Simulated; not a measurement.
# Ir (Fm-3m): ballistic conductance, part 2 of 3

Aim: how many channels does Ir (Fm-3m) offer at the Fermi level, and how does that depend on direction?

unnamed code; plane-wave DFT, LDA, PAW files; ballistic transport by layer matching (Landauer), zero bias.

So far, lead conductance per cell (G₀): step 3 (current along the normal of (100)) 1.96.

## Step 5: Current along the normal of (111)

System of this step: Ir. Symmetry: Fm-3m, No. 225, cubic system. The conventional cell has a = 3.831 Å, b = 3.831 Å, c = 3.831 Å, α = 90.00°, β = 90.00°, γ = 90.00°. Nearest to Ir lie 12 Ir at 2.71 Å. built on the (1 1 1) plane.

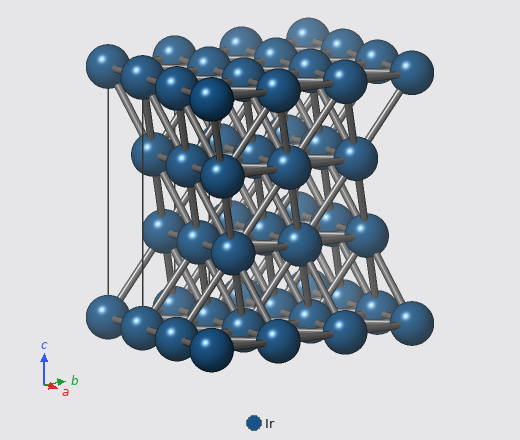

The cell of this step (iridium blue). 3×3×1 cells are drawn. Some periodic images of atoms are drawn too.

Input file input.yaml:

```yaml
crystal:
  lattice:
    - [2.7090675001, 0.0, 0.0]
    - [-1.35453375, 2.3461212756, 0.0]
    - [0.0, 0.0, 6.635833054]
  atoms:
    - { symbol: Ir, position: [0.0, 0.0, 0.0] }
    - { symbol: Ir, position: [0.3333333333, 0.6666666667, 0.3333333333] }
    - { symbol: Ir, position: [0.6666666667, 0.3333333333, 0.6666666667] }
hamiltonian:
  xc: lda
scf:
  occupations: { method: fermi_dirac, width: 0.1 }
kpoints:
  mp_grid: { grid: [17, 17, 6] }
output:
  transmission:
    leads: [[0, 0]]
    kmesh: [36, 36]
    e_range: [-0.27, 0.27]
    de: 0.036
```

Started as:

```bash
$ dft run input.yaml --threads 2 --pin off --max-ram 4096MiB --backend cpu --events-out ev --progress --plain --runs-dir out
```

Numbers of over 12 decimals in the logs are rounded to 6 here.

What it wrote:

```text
[...]
Crystal: 3 atoms, lattice volume = 42.176 Å³
Basis set: ecut = 420 eV, 845 PW (Γ)
Bands: 31, of which v1, the nominal top of the filled ones, is band 26 counted from 1 (25 counted from 0)
Symmetry: 36 space group operations
[...]
k-points: 180 of 1734
[...]
SCF iter   1: F=—  HF=-34990.211182 eV  |F-HF|=—  |Δ(HF+E_count)|=         —  Δρ=6.01e-3  dr2=2.54e-3  ethr=1.77e-3  ⟨swp⟩=5.1  Hψ=18923  notcnv=0
[...]
SCF iter   6: F=-34990.213609 eV  HF=-34990.213609 eV  |F-HF|=3.00e-9  |Δ(HF+E_count)|=   2.54e-8  Δρ=6.73e-6  dr2=1.01e-8  ethr=1.96e-10  ⟨swp⟩=2.0  Hψ=10037  notcnv=0
SCF 1 converged in 6 iterations: F = -34990.213609 eV  dr2 = 1.01e-8
[...]
transmission: 156 of 1524 steps passed
transmission: 312 of 1524 steps passed
[...]
transmission: 1524 of 1524 steps passed
SCF converged after 6 iterations
Free energy (F): -34990.213609 eV
[...]
Internal energy: -34990.127989 eV  (E = F + TS)
E sigma→0 (E₀):  -34990.170799 eV
Entropy (-TS):   -0.085619 eV (-28.540 meV/atom)
Fermi energy:    25.632952 eV
[...]
--- Band table (eV; the first three rows and the last of 180) ---
  k-point 0: bands = [... 22 lower, 22.1263, 22.1263, 24.4715, 24.4715, 25.4382, 25.4382, 25.4382, 25.4382, ... 1 higher]
  k-point 1: bands = [... 22 lower, 22.1206, 23.2521, 24.4309, 24.4309, 24.8735, 24.8735, 26.0065, 26.0065, ... 1 higher]
  k-point 2: bands = [... 22 lower, 22.1998, 24.3418, 24.3418, 24.3830, 24.4629, 24.4629, 26.4306, 26.4306, ... 1 higher]
  k-point 179: bands = [... 22 lower, 23.9078, 23.9078, 26.2248, 26.3849, 26.3849, 31.7904, 31.9210, 31.9210, ... 1 higher]
--- Transmission ---
  basis      : 55 plane waves across, 12 finite elements along
  points     : 127, standing for a mesh of 36 x 36
[...]
crystal 0  : Ir3, at the sites [0, 0], period 6.6358 Å: whole cells are its period
[...]
filled         : 17.5 meV under the level at which it is neutral
    channels       : 1.631173e0 a spin
[...]
slowest decay  : 0.0437 /Å at (0.3333, 0.3333)
```

Run time: 67 s. Hardware: 2 threads of Intel Xeon 6975P-C (Granite Rapids), shared host; peak memory 0.46 GiB; 79 s of CPU time.

This step gave:

| Property | Result |
| --- | --- |
| free energy | -34990.2136 eV |
| energy at zero smearing | -34990.1708 eV |
| Fermi energy | 25.63 eV |
| cell area | 6.356 Å² |
| ballistic conductance of the lead | 1.95e15 S/m² |
| estimated errors of the lead's conductance | 0, 3.5, 0.2 % (band edges, k-mesh, distance from neutral) |
| lead conductance per cell | 1.603 G₀ |

Per spin. Open channels, zone mean, lead against energy, zero at the Fermi level:

```tsv
energy (eV)	open channels, zone mean, lead
-0.270	1.51
-0.234	1.52
-0.198	1.54
-0.162	1.56
-0.126	1.57
-0.090	1.57
-0.054	1.58
-0.018	1.60
0.018	1.63
0.054	1.60
0.090	1.61
0.126	1.59
0.162	1.59
0.198	1.63
0.234	1.72
0.270	1.70
```

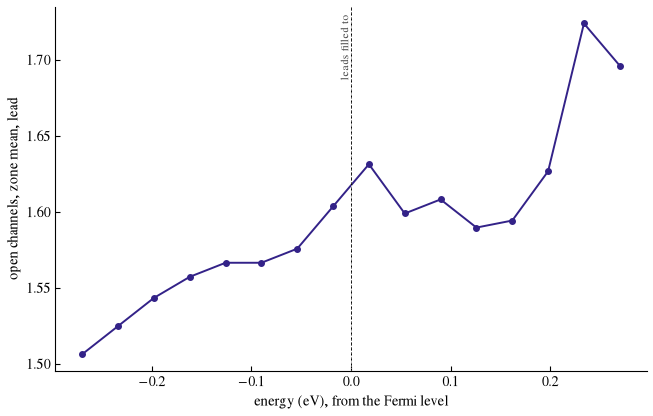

Open channels, zone mean, lead, plotted against energy.

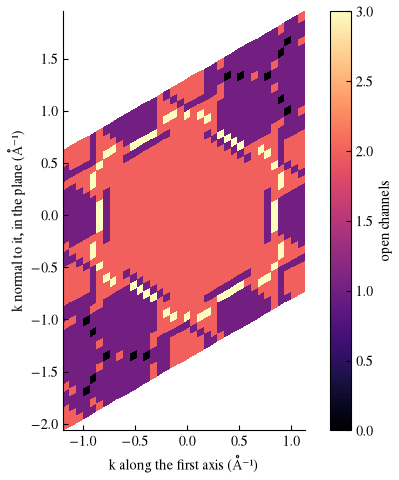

Open channels over k1 and k2. At -0.0180 eV from the Fermi level (the log's summary may quote the solved energy on the other side of it).

K parallel (0, 0); listed up to 1.5 Å⁻¹. The Im kz of the slowest decaying states by energy, zero at the Fermi level:

```tsv
energy (eV)	decay 1 (Å⁻¹)	decay 2 (Å⁻¹)	decay 3 (Å⁻¹)
-0.270	0.135	0.546	0.705
-0.234	0.140	0.553	0.706
-0.198	0.144	0.561	0.708
-0.162	0.149	0.568	0.709
-0.126	0.153	0.574	0.710
-0.090	0.157	0.581	0.712
-0.054	0.161	0.588	0.713
-0.018	0.164	0.594	0.714
0.018	0.168	0.600	0.715
0.054	0.171	0.606	0.716
0.090	0.174	0.612	0.718
0.126	0.178	0.617	0.719
0.162	0.181	0.623	0.720
0.198	0.184	0.628	0.721
0.234	0.187	0.633	0.722
0.270	0.189	0.638	0.723
```

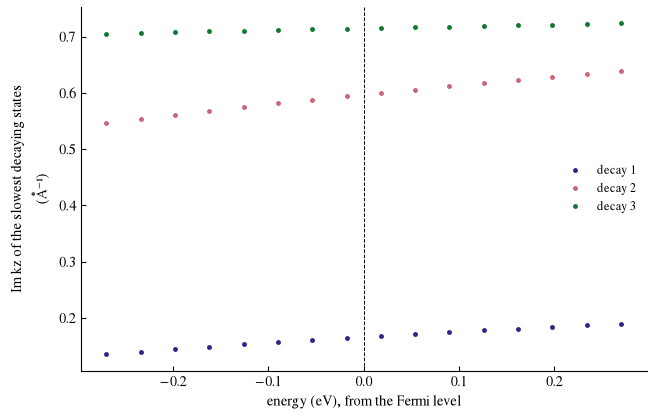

Im kz of the slowest decaying states against energy.

The ballistic conductance of the lead is 2.0e15 S/m², 4.7 % under the 2.1e15 S/m² of the last finished run, no more than the error estimates, leads' steps apart, of 3.7 and 3.5 % together.

## Step 6: Current along the normal of (211)

System of this step: Ir. It takes space group Fm-3m (No. 225, cubic). The conventional cell has a = 3.831 Å, b = 3.831 Å, c = 3.831 Å, α = 90.00°, β = 90.00°, γ = 90.00°. Ir has 12 Ir at 2.71 Å nearest. built on the (2 1 1) plane.

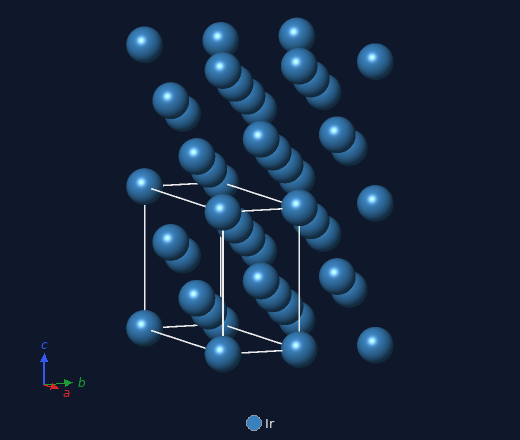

The cell of this step (iridium blue). 1×2×2 cells are drawn. Some periodic images of atoms are drawn too.

Input file input.yaml:

```yaml
crystal:
  lattice:
    - [6.635833054, 0.0, 0.0]
    - [0.0, 2.7090675001, 0.0]
    - [0.0, 0.0, 4.6922425513]
  atoms:
    - { symbol: Ir, position: [0.0, 0.0, 0.0] }
    - { symbol: Ir, position: [0.3333333333, 0.5, 0.1666666667] }
    - { symbol: Ir, position: [0.6666666667, 0.0, 0.3333333333] }
    - { symbol: Ir, position: [0.0, 0.5, 0.5] }
    - { symbol: Ir, position: [0.3333333333, 0.0, 0.6666666667] }
    - { symbol: Ir, position: [0.6666666667, 0.5, 0.8333333333] }
hamiltonian:
  xc: lda
scf:
  occupations: { method: fermi_dirac, width: 0.1 }
kpoints:
  mp_grid: { grid: [6, 15, 9] }
output:
  transmission:
    leads: [[0, 0]]
    kmesh: [14, 30]
    e_range: [-0.27, 0.27]
    de: 0.036
```

What it wrote:

```text
[...]
Crystal: 6 atoms, lattice volume = 84.352 Å³
Basis set: ecut = 420 eV, 1637 PW (Γ)
Bands: 62, of which v1, the nominal top of the filled ones, is band 51 counted from 1 (50 counted from 0)
Symmetry: 24 space group operations
[...]
k-points: 224 of 810
[...]
SCF iter   1: F=—  HF=-69980.426964 eV  |F-HF|=—  |Δ(HF+E_count)|=         —  Δρ=5.93e-3  dr2=4.75e-3  ethr=1.77e-3  ⟨swp⟩=5.3  Hψ=45121  notcnv=0  defer=101
[...]
SCF iter   6: F=-69980.431513 eV  HF=-69980.431513 eV  |F-HF|=6.78e-9  |Δ(HF+E_count)|=   3.91e-8  Δρ=6.66e-6  dr2=2.18e-8  ethr=9.80e-11  ⟨swp⟩=4.2  Hψ=28473  notcnv=0
SCF 1 converged in 6 iterations: F = -69980.431513 eV  dr2 = 2.18e-8
[...]
transmission: 156 of 1536 steps passed
transmission: 312 of 1536 steps passed
[...]
transmission: 1536 of 1536 steps passed
SCF converged after 6 iterations
Free energy (F): -69980.431513 eV
[...]
Internal energy: -69980.255970 eV  (E = F + TS)
E sigma→0 (E₀):  -69980.343742 eV
Entropy (-TS):   -0.175543 eV (-29.257 meV/atom)
Fermi energy:    25.655157 eV
[...]
--- Band table (eV; the first three rows and the last of 224) ---
  k-point 0: bands = [... 47 lower, 24.4726, 25.4407, 25.4407, 25.4418, 25.4418, 26.5767, 26.6725, 26.6725, ... 7 higher]
  k-point 1: bands = [... 47 lower, 24.4734, 25.0688, 25.3368, 25.7835, 26.0025, 26.2392, 26.3937, 26.4641, ... 7 higher]
  k-point 2: bands = [... 47 lower, 24.4933, 24.6925, 24.9358, 25.6577, 25.8410, 25.9873, 26.0695, 26.0806, ... 7 higher]
  k-point 223: bands = [... 47 lower, 25.0626, 26.5232, 26.5778, 26.5947, 26.7552, 26.7590, 26.7854, 26.8050, ... 7 higher]
--- Transmission ---
  basis      : 159 plane waves across, 12 finite elements along
  points     : 128, standing for a mesh of 14 x 30
[...]
crystal 0  : Ir6, at the sites [0, 0], period 4.6922 Å: whole cells are its period
[...]
filled         : 0.8 meV under the level at which it is neutral
    channels       : 4.709524e0 a spin
[...]
slowest decay  : 0.0747 /Å at (0.5000, 0.5000)
```

Run time: 15 min. Hardware: 2 threads; peak memory 0.96 GiB; 18 min of CPU time.

Numbers from this step:

* free energy: -69980.4315 eV
* energy at zero smearing: -69980.3437 eV
* Fermi energy: 25.66 eV
* cell area: 17.98 Å²
* ballistic conductance of the lead: 2.03e15 S/m²
* estimated errors of the lead's conductance: 0, 3.8, 0 % (band edges, k-mesh, distance from neutral)
* lead conductance per cell: 4.709 G₀

Per spin. Open channels, zone mean, lead against energy, zero at the Fermi level:

```tsv
energy (eV)	open channels, zone mean, lead
-0.270	4.51
-0.234	4.52
-0.198	4.6
-0.162	4.61
-0.126	4.67
-0.090	4.67
-0.054	4.65
-0.018	4.67
0.018	4.71
0.054	4.81
0.090	4.87
0.126	4.86
0.162	4.9
0.198	4.88
0.234	4.96
0.270	4.95
```

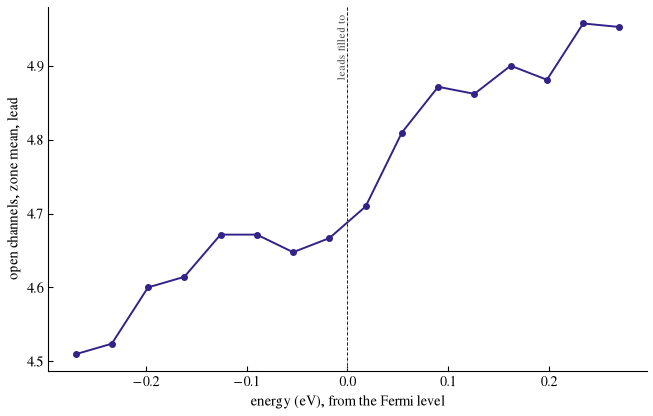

Open channels, zone mean, lead against energy.

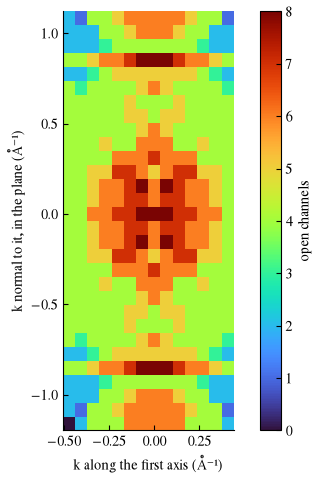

Open channels over k1 and k2. At -0.0180 eV from the Fermi level (the log's summary may quote the solved energy on the other side of it).

K parallel (0, 0); listed up to 1.5 Å⁻¹. Im kz of the slowest decaying states against energy, zero at the Fermi level:

```tsv
energy (eV)	decay 1 (Å⁻¹)	decay 2 (Å⁻¹)	decay 3 (Å⁻¹)	decay 4 (Å⁻¹)
-0.270	0.447	0.459	0.640	0.704
-0.234	0.448	0.467	0.641	0.705
-0.198	0.450	0.474	0.643	0.707
-0.162	0.451	0.480	0.644	0.708
-0.126	0.452	0.487	0.646	0.710
-0.090	0.453	0.494	0.647	0.711
-0.054	0.455	0.500	0.648	0.713
-0.018	0.456	0.506	0.650	0.714
0.018	0.457	0.512	0.651	0.715
0.054	0.458	0.518	0.652	0.717
0.090	0.459	0.524	0.653	0.718
0.126	0.460	0.529	0.655	0.719
0.162	0.462	0.535	0.656	0.721
0.198	0.463	0.540	0.657	0.722
0.234	0.464	0.545	0.658	0.723
0.270	0.465	0.551	0.659	0.724
```

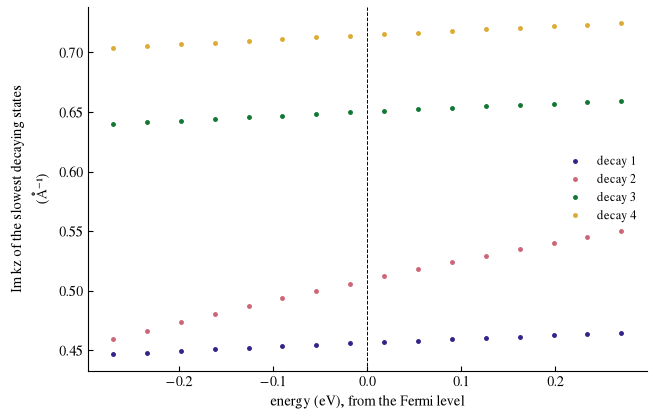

Im kz of the slowest decaying states, plotted against energy.

The ballistic conductance of the lead is 2.0e15 S/m², 3.9 % over the 2.0e15 S/m² of the last finished run, no more than the error estimates, leads' steps apart, of 3.5 and 3.8 % together.

## Step 7: Figures of merit

This step: plane-wave DFT, LDA, PAW files; ballistic transport by layer matching (Landauer), zero bias; Drude sums at 300 K from the states by energy.

This step gave:

- neutral level: -0.02272 eV from the run's Fermi level
- DOS at the Fermi level: 0.8898 states/eV a cell
- DOS at the Fermi level per atom: 0.8898 states/eV an atom
- plasma energies: 10.76, 10.76, 10.76 eV
- r.m.s. Fermi speed: 836783 m/s
- resistivity × relaxation time, principal values: 4.23e-22, 4.23e-22, 4.23e-22 Ω m s
- resistivity × relaxation time: 4.23e-22 Ω m s

Conductivity over relaxation time, 300 K, Cartesian axes of the cell (S/(m s)):

```
2366800000000000000000                      0                      0
                     0 2366800000000000000000                      0
                     0                      0 2366800000000000000000
```

Density of states, thermal kernel of 300 K against energy, zero at the neutral level; read off at these points:

```tsv
energy (eV)	density of states, thermal kernel of 300 K (states/eV a cell)
-1.500	1.05
-1.250	0.888
-1.000	0.910
-0.750	0.850
-0.500	0.833
-0.250	0.845
0.000	0.890
0.250	0.987
0.500	1.24
0.750	1.52
0.850	1.53
1.000	1.26
1.250	0.781
1.500	0.499
```

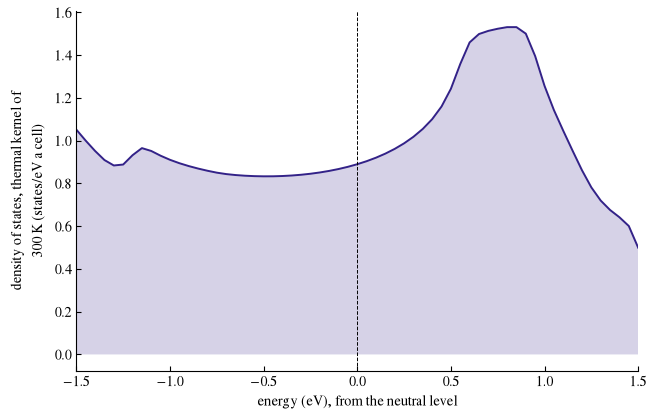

Density of states, thermal kernel of 300 K against energy.

(Part 2 of 3 ends here.)

[Logs are printed without paths, hosts, clocks, repeated set-up lines and the standing remarks that a program may print on its own settings, such as how far it seeks lower states.]

[Hosts, paths, dates, database ids (printed as entryN), source tags and the programs' standing remarks are cut or masked in the printed files.]
